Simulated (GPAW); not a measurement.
BeS (F-43m): ε∞ against the local-field cutoff

The size of the dielectric matrix of BeS (F-43m) is raised step by step, on the same bands.

It takes space group F-43m (No. 216, cubic). The conventional cell has a = 4.850 Å, b = 4.850 Å, c = 4.850 Å, α = 90.00°, β = 90.00°, γ = 90.00°. Around S on site c lie 4 Be at 2.10 Å. Be on site a is surrounded by 4 S at 2.10 Å.

Method: GPAW 26.7.0, PBE, RPA, k-mesh 12×12×12, Lorentzian half width 0.15 eV.

Launch of the response step: `OMP_NUM_THREADS=1 python df.py`. The series took 51 s in all, its band step included, on 1 thread of Arm Neoverse V2, on a shared host.

| cutoff (eV) | time of the step (s) | ε∞ |
| --- | --- | --- |
| 40 | 4 | 4.9554 |
| 60 | 4 | 4.9234 |
| 100 | 4 | 4.8533 |
| 150 | 6 | ? |

The number of plane waves grows as cutoff^(3/2); a common extrapolation takes the result as linear in its inverse.

Working, on the rows shown:

| x = cutoff^(−3/2) (eV^−3/2) | y = ε∞ |
| --- | --- |
| 0.00395285 | 4.9554 |
| 0.00215166 | 4.9234 |
| 0.001 | 4.8533 |

Means: x̄ = 0.0023682, ȳ = 4.9107. Σ(x − x̄)(y − ȳ) = 0.0001466, Σ(x − x̄)² = 4.430e-06. Slope = 0.0001466 / 4.430e-06 = 33.1; intercept = ȳ − slope · x̄ = 4.8323. The line misses the rows shown by at most 0.02.

Task: What does the fit predict for the withheld row, and how well does it do?

Result: At x = 0.00054433 the line gives y = 4.8503. The run gave 4.8470, so the extrapolation is off by 0.0033, 3 % of the range in the table. The law describes these rows poorly: it misses even the rows shown by over a tenth of the range.

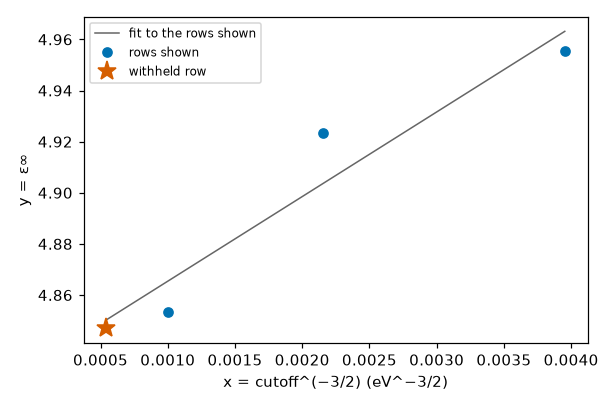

Refitted with all rows, the slope is 33.76 and the intercept 4.8302. The line reaches 4.830 at infinite cutoff, 0.3 % from the last run, while the last two runs differ by 0.13 %. ε∞ moves in steps as shells of reciprocal vectors enter, so the limit is good only to about the larger of these. The cell comes from an older database entry, whose edges can be off by a per cent or so. Excitons are left out; PBE gaps are as a rule too small. The values come from a sum over the points of one k-mesh and carry its error, which grows as the direct gap shrinks.
